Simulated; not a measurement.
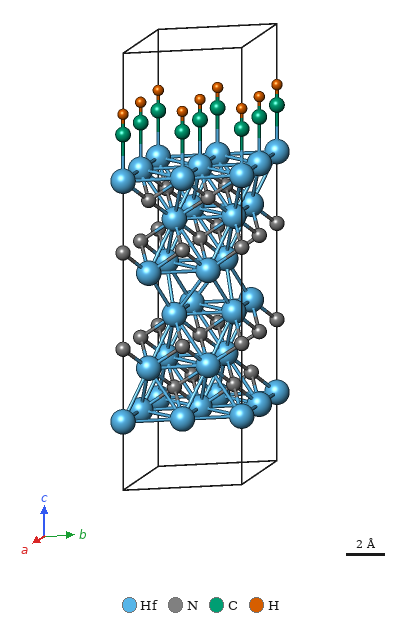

The input geometry (ball-and-stick view of the 2 × 2 repeat of the cell, with the vacuum cut short, seen slightly off an axis). An atom can appear more than once, as a periodic image.

## Hf6HCN4: geometry relaxation (part 1 of 3)

The run: geometry relaxation of Hf6HCN4 (slab, 12 atoms in the cell). Method and program: DFT PBE, scalar-relativistic, plane waves, PAW, no spin polarisation.

The structure derives from a Materials Project entry. The input holds or restrains some coordinates. Forces given for the steps count only the free coordinates. It belongs to a series of runs on one base structure; here: CH put at a top Hf site.

## The input
```yaml
crystal:
  lattice:
    - [3.2255298414, 0.0, 0.0]
    - [-1.6127649207, 2.7933907833, 0.0]
    - [0.0, 0.0, 33.1632658013]
  atoms:
    - { symbol: Hf, position: [0.0, 0.0, 0.2563076885] }
    - { symbol: "N", position: [0.3333333333, 0.6666666667, 0.2968181666] }
    - { symbol: Hf, position: [0.6666666667, 0.3333333333, 0.3357272004] }
    - { symbol: "N", position: [0.0, 0.0, 0.3746362342] }
    - { symbol: Hf, position: [0.3333333333, 0.6666666667, 0.4151467124] }
    - { symbol: Hf, position: [0.6666666667, 0.3333333333, 0.4906957478] }
    - { symbol: "N", position: [0.0, 0.0, 0.5316978966] }
    - { symbol: Hf, position: [0.3333333333, 0.6666666667, 0.5711815587] }
    - { symbol: "N", position: [0.6666666667, 0.3333333333, 0.609413075] }
    - { symbol: Hf, position: [0.0, 0.0, 0.6488647796] }
    - { symbol: C, position: [0.0, 0.0, 0.7248524708] }
    - { symbol: H, position: [0.0, 0.0, 0.7580217011] }
basis:
  ecutwfc: 420
kpoints:
  mp_grid: { grid: [9, 9, 1] }
hamiltonian:
  xc: pbe
scf:
  occupations: { method: gaussian, width: 0.1 }
output:
  forces: true
  eigenvalues: true
  write_density: true
  write_potential: true
  elf: true
  volumetric_format: npy
relax:
  adjacent_minimum: "off"
  f_tol: 0.03
  max_steps: 70
  constraints: [{ sites: [0, 1, 2, 3, 4] }]
efield:
  axis: 3
  dipole_correction: true
  ramp_width: 0.04
```

Run as:
```bash
dft run input.yaml --threads 2 --pin off --max-ram 5120MiB --backend cpu --events-out ev --progress --plain --runs-dir out
```

## What the program printed
```
Engine: dft, x86_64-unknown-linux-gnu
Pseudopotentials: kind: paw
Pseudopotential: Hf, paw, valence charge 26, recommended cutoff 420 eV (normal), Hf.paw
Pseudopotential: N, paw, valence charge 5, recommended cutoff 420 eV (normal), N.paw
Pseudopotential: C, paw, valence charge 4, recommended cutoff 420 eV (normal), C.paw
Pseudopotential: H, paw, valence charge 1, recommended cutoff 420 eV (normal), H.paw
Functional definition: PBE
  parameter kappa = 0.804
  parameter beta = 0.06672455060314922
  exchange = pbe_x(kappa = kappa, mu = beta*pi^2/3)
  correlation = pbe_c(beta = beta)
Crystal: 12 atoms, lattice volume = 298.807 Å³
Basis set: ecut = 420 eV, 5955 PW (Γ), exchange–correlation on 48×48×450 points (8 copies of the dense FFT grid, shifted against one another)
Bands: 109, of which v1, the nominal top of the filled ones, is band 91 counted from 1 (90 counted from 0)
Symmetry: 6 space group operations
Space group: P3m1 (ITA 156), of the structure as read, at distance tolerance 6.7e-5 Å
k-points: 12 of 81 (time reversal used)
Non-local potential: Hf, projectors of the file, l = 0: 3, l = 1: 2, l = 2: 2, l = 3: 3
Non-local potential: N, projectors of the file, l = 0: 2, l = 1: 2, l = 2: 1
Non-local potential: C, projectors of the file, l = 0: 2, l = 1: 2, l = 2: 1
Non-local potential: H, projectors of the file, l = 0: 2, l = 1: 1
PAW form: soft (Blöchl's): semilocal exchange-correlation on the pseudo side does not see the compensation charge
PAW one-centre angular grid: Hf, 590 points (default); XC on 64 Gauss nodes
PAW one-centre angular grid: N, 110 points (default); XC on 64 Gauss nodes
PAW one-centre angular grid: C, 110 points (default); XC on 64 Gauss nodes
PAW one-centre angular grid: H, 110 points (default); XC on 64 Gauss nodes
Initial density: superposition of atomic densities (neutral atoms: chi_scale 0, normalization atom), corrected by the library's trained network
Initial wavefunctions: pseudopotential atomic-orbital guess
Functional: x = pbe(κ = 0.804, μ = 0.2195149727645171), c = pbe(β = 0.06672455060314922)
SCF iter   1: F=—  HF=-96139.702046 eV  |F-HF|=—  |Δ(HF+E_count)|=         —  Δρ=1.56e-2  dr2=4.18e1  ethr=1.77e-3  p=0.096 e·Å  D=5.82e-2 V/Å  ΔV_dip=-1.93 eV  dr2_dipole=3.76e1  V_vac-E_F(+/−)=3.62/5.55 eV  ⟨swp⟩=5.9  Hψ=4797  notcnv=0  defer=9
efield: sawtooth ramp at fractional position 0.9872 (placed from the atoms, in the widest stretch of the axis that holds none; the zero of the levels goes with the place), width 0.0400; the density the first Hamiltonian is built on has a dipole p = 0.096 e·Å; the dipole correction subtracts the counter field D = 5.82e-2 V/Å, which shifts the + side's vacuum level by -1.93 eV against the − side's; the planar-averaged density in the ramp window peaks in size at 5.4e-6 e/Å³
preconditioner: auto → LDOS  [metal: Δε(μ)=0.078 eV  Ē_g=17.252 eV  σ=0.100 eV  W_gap=0.40  n_scr=92 (ndim 8)  ℏωp=27.9 eV  f_vac=0.441  D(μ)=4.73/eV (n_scr^D=16)  β→1.0]
SCF iter   2: F=—  HF=-96139.495563 eV  |F-HF|=—  |Δ(HF+E_count)|=   2.06e-1  Δρ=1.17e-2  dr2=1.68e1  ethr=1.77e-3  p=0.042 e·Å  D=2.52e-2 V/Å  ΔV_dip=-0.83 eV  dr2_dipole=4.68e0  V_vac-E_F(+/−)=3.52/4.36 eV  ⟨swp⟩=2.0  Hψ=1673  notcnv=0  defer=133
SCF iter   3: F=—  HF=-96139.315782 eV  |F-HF|=—  |Δ(HF+E_count)|=   1.80e-1  Δρ=3.38e-3  dr2=1.30e0  ethr=1.77e-3  p=0.057 e·Å  D=3.46e-2 V/Å  ΔV_dip=-1.15 eV  dr2_dipole=1.32e0  V_vac-E_F(+/−)=3.57/4.72 eV  ⟨swp⟩=2.1  Hψ=1320  notcnv=0  defer=133
SCF iter   4: F=—  HF=-96139.316422 eV  |F-HF|=—  |Δ(HF+E_count)|=   6.39e-4  Δρ=1.92e-3  dr2=5.41e-2  ethr=7.19e-4  p=0.045 e·Å  D=2.72e-2 V/Å  ΔV_dip=-0.90 eV  dr2_dipole=1.21e-2  V_vac-E_F(+/−)=3.63/4.53 eV  ⟨swp⟩=1.2  Hψ=1490  notcnv=0  defer=126
SCF iter   5: F=—  HF=-96139.313321 eV  |F-HF|=—  |Δ(HF+E_count)|=   3.10e-3  Δρ=5.17e-4  dr2=9.56e-3  ethr=2.99e-5  p=0.046 e·Å  D=2.79e-2 V/Å  ΔV_dip=-0.93 eV  dr2_dipole=1.09e-3  V_vac-E_F(+/−)=3.61/4.54 eV  ⟨swp⟩=2.0  Hψ=1741  notcnv=0  defer=126
SCF iter   6: F=—  HF=-96139.312866 eV  |F-HF|=—  |Δ(HF+E_count)|=   4.54e-4  Δρ=3.14e-4  dr2=5.67e-3  ethr=5.28e-6  p=0.047 e·Å  D=2.82e-2 V/Å  ΔV_dip=-0.94 eV  dr2_dipole=1.60e-3  V_vac-E_F(+/−)=3.61/4.55 eV  ⟨swp⟩=1.9  Hψ=1293  notcnv=0  defer=126
SCF iter   7: F=—  HF=-96139.312791 eV  |F-HF|=—  |Δ(HF+E_count)|=   7.50e-5  Δρ=1.08e-4  dr2=5.63e-4  ethr=3.14e-6  p=0.047 e·Å  D=2.83e-2 V/Å  ΔV_dip=-0.94 eV  dr2_dipole=1.35e-4  V_vac-E_F(+/−)=3.61/4.55 eV  ⟨swp⟩=2.0  Hψ=1241  notcnv=0  defer=126
SCF iter   8: F=—  HF=-96139.312778 eV  |F-HF|=—  |Δ(HF+E_count)|=   1.29e-5  Δρ=3.22e-5  dr2=2.60e-5  ethr=3.11e-7  p=0.047 e·Å  D=2.83e-2 V/Å  ΔV_dip=-0.94 eV  dr2_dipole=4.99e-7  V_vac-E_F(+/−)=3.61/4.55 eV  ⟨swp⟩=2.0  Hψ=1492  notcnv=0  defer=126
SCF iter   9: F=-96139.312777 eV  HF=-96139.312779 eV  |F-HF|=1.33e-6  |Δ(HF+E_count)|=   1.40e-7  Δρ=1.07e-5  dr2=1.81e-6  ethr=1.24e-8  p=0.047 e·Å  D=2.84e-2 V/Å  ΔV_dip=-0.94 eV  dr2_dipole=4.67e-9  V_vac-E_F(+/−)=3.61/4.55 eV  ⟨swp⟩=24.1  Hψ=17579  notcnv=0
SCF 1 converged in 9 iterations: F = -96139.312777 eV  dr2 = 1.81e-6
  greatest PAW one-centre occupation: 0.998 electrons in one spin orbital (limit 2), on the Hf atom at site 4 (counted from 0), in its partial waves of l = 0
relax step   1: F+E_penalty+E_count = -96139.31277717 eV  Δ(F+E_penalty+E_count) = +0.000e0 eV  max|allowed force component| = 3.473e0 eV/Å  Δτ_max = 0.0000 Å  (9 SCF iters, dr2 threshold 2.25e-5 eV, accepted)
Initial density: handed on by an earlier stage of this run
Initial wavefunctions: those handed on with the density
iter 1 solved again at ethr=2.31e-3 eV; its pass at ethr=3.10e-3 eV (dr2=4.18e0 eV) is discarded
SCF iter   1: F=—  HF=-96140.336423 eV  |F-HF|=—  |Δ(HF+E_count)|=         —  Δρ=1.43e-2  dr2=4.21e0  ethr=2.31e-3  p=0.047 e·Å  D=2.84e-2 V/Å  ΔV_dip=-0.94 eV  dr2_dipole=2.10e0  V_vac-E_F(+/−)=3.65/4.59 eV  ⟨swp⟩=1.1  Hψ=4645  notcnv=0  defer=72
efield: sawtooth ramp at fractional position 0.9872 (handed on by an earlier solve), width 0.0400; the density the first Hamiltonian is built on has a dipole p = 0.047 e·Å; the dipole correction subtracts the counter field D = 2.84e-2 V/Å, which shifts the + side's vacuum level by -0.94 eV against the − side's; the planar-averaged density in the ramp window peaks in size at 4.4e-7 e/Å³
preconditioner: auto → LDOS  [metal: Δε(μ)=0.059 eV  Ē_g=17.258 eV  σ=0.100 eV  W_gap=0.32  n_scr=92 (ndim 8)  ℏωp=27.9 eV  f_vac=0.443  D(μ)=8.79/eV (n_scr^D=54)  β→1.0]
SCF iter   2: F=—  HF=-96140.194512 eV  |F-HF|=—  |Δ(HF+E_count)|=   1.42e-1  Δρ=4.48e-3  dr2=2.29e-1  ethr=2.31e-3  p=0.071 e·Å  D=4.32e-2 V/Å  ΔV_dip=-1.43 eV  dr2_dipole=5.29e-2  V_vac-E_F(+/−)=3.12/4.55 eV  ⟨swp⟩=2.0  Hψ=1517  notcnv=0  defer=72
SCF iter   3: F=—  HF=-96140.194858 eV  |F-HF|=—  |Δ(HF+E_count)|=   3.47e-4  Δρ=1.98e-3  dr2=1.59e-1  ethr=1.27e-4  p=0.052 e·Å  D=3.16e-2 V/Å  ΔV_dip=-1.05 eV  dr2_dipole=9.38e-2  V_vac-E_F(+/−)=3.52/4.57 eV  ⟨swp⟩=2.0  Hψ=1996  notcnv=0  defer=107
SCF iter   4: F=—  HF=-96140.190987 eV  |F-HF|=—  |Δ(HF+E_count)|=   3.87e-3  Δρ=8.22e-4  dr2=2.38e-2  ethr=8.80e-5  p=0.056 e·Å  D=3.38e-2 V/Å  ΔV_dip=-1.12 eV  dr2_dipole=1.73e-2  V_vac-E_F(+/−)=3.44/4.56 eV  ⟨swp⟩=2.0  Hψ=1582  notcnv=0  defer=107
SCF iter   5: F=—  HF=-96140.189717 eV  |F-HF|=—  |Δ(HF+E_count)|=   1.27e-3  Δρ=3.80e-4  dr2=2.15e-3  ethr=1.31e-5  p=0.056 e·Å  D=3.37e-2 V/Å  ΔV_dip=-1.12 eV  dr2_dipole=1.59e-3  V_vac-E_F(+/−)=3.44/4.56 eV  ⟨swp⟩=2.0  Hψ=1957  notcnv=0  defer=110
SCF iter   6: F=—  HF=-96140.189667 eV  |F-HF|=—  |Δ(HF+E_count)|=   5.05e-5  Δρ=1.28e-4  dr2=2.49e-4  ethr=1.19e-6  p=0.056 e·Å  D=3.40e-2 V/Å  ΔV_dip=-1.13 eV  dr2_dipole=1.08e-4  V_vac-E_F(+/−)=3.43/4.56 eV  ⟨swp⟩=3.0  Hψ=2158  notcnv=0  defer=111
SCF iter   7: F=-96140.189622 eV  HF=-96140.189625 eV  |F-HF|=2.94e-6  |Δ(HF+E_count)|=   4.18e-5  Δρ=4.47e-5  dr2=8.65e-6  ethr=5.52e-8  p=0.056 e·Å  D=3.41e-2 V/Å  ΔV_dip=-1.13 eV  dr2_dipole=1.35e-6  V_vac-E_F(+/−)=3.42/4.55 eV  ⟨swp⟩=23.2  Hψ=17864  notcnv=0
SCF 2 converged in 7 iterations: F = -96140.189622 eV  dr2 = 8.65e-6
  Residual-converged pass: ⟨swp⟩=1.0  Hψ=1356  notcnv=0  max |occ|·‖R‖ = 7.0e-9 eV (tolerance 1.0e-8 eV)  dr2=8.65e-6  dr2_onsite=3.36e-7  max |Δocc| = 4.6e-11
relax step   2: F+E_penalty+E_count = -96140.18962190 eV  Δ(F+E_penalty+E_count) = -8.768e-1 eV  max|allowed force component| = 8.822e-1 eV/Å  Δτ_max = 0.1949 Å  (7 SCF iters, dr2 threshold 1.00e-4 eV, accepted)
SCF iter   1: F=—  HF=-96140.568148 eV  |F-HF|=—  |Δ(HF+E_count)|=         —  Δρ=1.95e-2  dr2=2.95e1  ethr=3.10e-3  p=0.056 e·Å  D=3.41e-2 V/Å  ΔV_dip=-1.13 eV  dr2_dipole=1.90e1  V_vac-E_F(+/−)=3.51/4.64 eV  ⟨swp⟩=3.7  Hψ=3290  notcnv=0  defer=73
efield: sawtooth ramp at fractional position 0.9872 (handed on by an earlier solve), width 0.0400; the density the first Hamiltonian is built on has a dipole p = 0.056 e·Å; the dipole correction subtracts the counter field D = 3.41e-2 V/Å, which shifts the + side's vacuum level by -1.13 eV against the − side's; the planar-averaged density in the ramp window peaks in size at 9.3e-7 e/Å³
preconditioner: auto → LDOS  [metal: Δε(μ)=0.036 eV  Ē_g=17.339 eV  σ=0.100 eV  W_gap=0.20  n_scr=92 (ndim 8)  ℏωp=27.9 eV  f_vac=0.450  D(μ)=12.37/eV (n_scr^D=130)  β→1.0]
SCF iter   2: F=—  HF=-96140.329940 eV  |F-HF|=—  |Δ(HF+E_count)|=   2.38e-1  Δρ=5.31e-3  dr2=9.71e-1  ethr=3.10e-3  p=0.061 e·Å  D=3.69e-2 V/Å  ΔV_dip=-1.22 eV  dr2_dipole=2.86e-1  V_vac-E_F(+/−)=3.31/4.54 eV  ⟨swp⟩=2.0  Hψ=1722  notcnv=0  defer=112
SCF iter   3: F=—  HF=-96140.323989 eV  |F-HF|=—  |Δ(HF+E_count)|=   5.95e-3  Δρ=3.22e-3  dr2=3.64e-1  ethr=5.36e-4  p=0.047 e·Å  D=2.83e-2 V/Å  ΔV_dip=-0.94 eV  dr2_dipole=1.56e-1  V_vac-E_F(+/−)=3.61/4.55 eV  ⟨swp⟩=2.0  Hψ=1534  notcnv=0  defer=119
SCF iter   4: F=—  HF=-96140.313811 eV  |F-HF|=—  |Δ(HF+E_count)|=   1.02e-2  Δρ=1.33e-3  dr2=8.56e-2  ethr=2.01e-4  p=0.049 e·Å  D=2.96e-2 V/Å  ΔV_dip=-0.98 eV  dr2_dipole=3.87e-2  V_vac-E_F(+/−)=3.56/4.54 eV  ⟨swp⟩=2.0  Hψ=1431  notcnv=0  defer=119
SCF iter   5: F=—  HF=-96140.312197 eV  |F-HF|=—  |Δ(HF+E_count)|=   1.61e-3  Δρ=5.34e-4  dr2=1.34e-2  ethr=4.73e-5  p=0.048 e·Å  D=2.91e-2 V/Å  ΔV_dip=-0.96 eV  dr2_dipole=5.64e-3  V_vac-E_F(+/−)=3.57/4.54 eV  ⟨swp⟩=1.6  Hψ=1218  notcnv=0  defer=119
SCF iter   6: F=—  HF=-96140.311369 eV  |F-HF|=—  |Δ(HF+E_count)|=   8.28e-4  Δρ=2.05e-4  dr2=4.59e-4  ethr=7.40e-6  p=0.048 e·Å  D=2.90e-2 V/Å  ΔV_dip=-0.96 eV  dr2_dipole=9.10e-5  V_vac-E_F(+/−)=3.57/4.54 eV  ⟨swp⟩=2.0  Hψ=2049  notcnv=0  defer=118
SCF iter   7: F=—  HF=-96140.311300 eV  |F-HF|=—  |Δ(HF+E_count)|=   6.85e-5  Δρ=7.36e-5  dr2=6.63e-5  ethr=2.54e-7  p=0.048 e·Å  D=2.91e-2 V/Å  ΔV_dip=-0.96 eV  dr2_dipole=7.99e-6  V_vac-E_F(+/−)=3.57/4.53 eV  ⟨swp⟩=2.0  Hψ=1982  notcnv=0  defer=118
SCF iter   8: F=-96140.311298 eV  HF=-96140.311309 eV  |F-HF|=1.13e-5  |Δ(HF+E_count)|=   8.79e-6  Δρ=2.42e-5  dr2=8.72e-6  ethr=2.69e-8  p=0.048 e·Å  D=2.91e-2 V/Å  ΔV_dip=-0.96 eV  dr2_dipole=5.86e-6  V_vac-E_F(+/−)=3.57/4.53 eV  ⟨swp⟩=24.1  Hψ=18294  notcnv=0
SCF 3 converged in 8 iterations: F = -96140.311298 eV  dr2 = 8.72e-6
relax step   3: F+E_penalty+E_count = -96140.31129799 eV  Δ(F+E_penalty+E_count) = -1.217e-1 eV  max|allowed force component| = 1.606e0 eV/Å  Δτ_max = 0.1949 Å  (8 SCF iters, dr2 threshold 4.86e-5 eV, accepted)
```

The PBE relaxation behind this (12 atoms in its input) needed 3.2 min of wall time on 2 threads of AMD EPYC 7R43 (Zen 3), with a peak memory of 0.94 GiB. The host was shared, so the time is rough. The program was a development build.
